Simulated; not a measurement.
# Cu_Al in AlP: formation energy and charge states

Cu on an Al site (Cu_Al) in AlP (F4̄3m), in a supercell of 54 atoms, by r²SCAN. Formation energies are given with chemical potentials of the pure elements. For Al that is the Al-rich limit. Other conditions shift all charge states alike, by an amount that depends on the compounds of Cu too. The solid line is the lowest formation energy, dotted lines continue each charge state, and the slope is the charge.

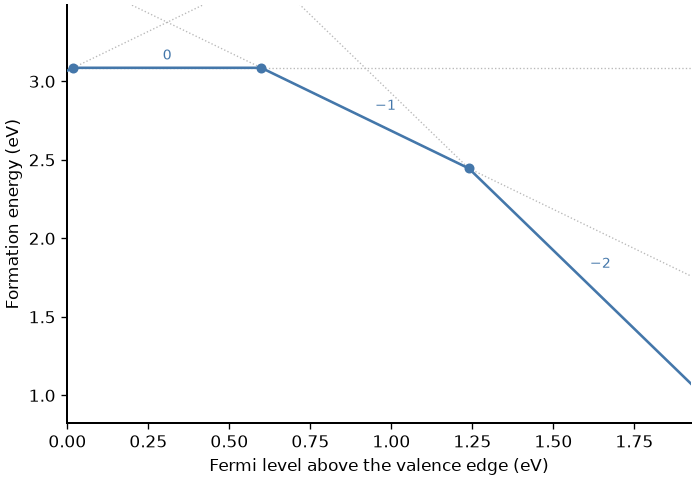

**Which charge state is the lowest with the Fermi level 0.4 eV above the valence edge, and what does the defect cost there?** 0, at 3.09 eV.

**Where is the level ε(−1/−2)?** 1.24 eV above the valence edge, which is 0.69 eV below the conduction edge.

**Does it act as a donor or an acceptor when the Fermi level is in the middle of the gap?** As an acceptor: it is negatively charged.

Levels within about 0.2 eV of a band edge can't be told from shallow ones in a cell of 54 atoms. Charge states from +1 to −2 were run. Charged states carry corrections for the periodic images and the potential's zero, of up to 0.66 eV. The gap is 1.92 eV in r²SCAN, as a rule still less than the measured one. The chemical potential of Cu is that of the pure element; where a compound with the host's elements holds it more firmly, the true limit is lower, which raises all these energies alike and leaves the levels alone.

Values given without a source come from calculations.

Measured cost of this study's runs, whether or not they are used above, all on 4 threads of Arm Neoverse V1, shared host:

| run | level | formula | atoms | charge | k-mesh | cutoff | runs | wall time |
| --- | --- | --- | --- | --- | --- | --- | --- | --- |
| relaxation of atoms | r2SCAN | Al26CuP27 | 54 | -2 | 2×2×2 | 500 eV | 1 | 4.7 min |
| relaxation of atoms | r2SCAN, spin-polarised | Al26CuP27 | 54 | -1 | 2×2×2 | 500 eV | 1 | 20 min |
| relaxation of atoms | r2SCAN | Al26CuP27 | 54 | 0 | 2×2×2 | 500 eV | 1 | 7.7 min |
| relaxation of atoms | r2SCAN, spin-polarised | Al26CuP27 | 54 | 0 | 2×2×2 | 500 eV | 1 | 11 min |
| relaxation of atoms | r2SCAN, spin-polarised | Al26CuP27 | 54 | +1 | 2×2×2 | 500 eV | 2 | 10 min each |
| relaxation of atoms | r2SCAN | AlP | 2 | 0 | 6×6×6 | 500 eV | 1 | 1.7 s |
| SCF, from a saved state | r2SCAN | Al26CuP27 | 54 | -2 | 2×2×2 | 500 eV | 1 | 49 s |
| SCF and fields at the nuclei, from a saved state | r2SCAN, spin-polarised | Al26CuP27 | 54 | -1 | 2×2×2 | 500 eV | 1 | 99 s |
| SCF, from a saved state | r2SCAN | Al26CuP27 | 54 | 0 | 2×2×2 | 500 eV | 4 | 67 s to 32 min each |
| SCF and fields at the nuclei, from a saved state | r2SCAN, spin-polarised | Al26CuP27 | 54 | 0 | 2×2×2 | 500 eV | 1 | 1.8 min |
| SCF and fields at the nuclei, from a saved state | r2SCAN, spin-polarised | Al26CuP27 | 54 | +1 | 2×2×2 | 500 eV | 2 | 97 to 99 s each |
| SCF and bands | r2SCAN | AlP | 2 | 0 | 6×6×6 | 500 eV | 1 | 2.7 s |
| place-levels (post-processing) | r2SCAN | Al26CuP27 | 54 | 0 | – | – | 1 | 0.58 s |

Each time is that of one step. Some steps read the files of earlier runs, which need not all be listed here.
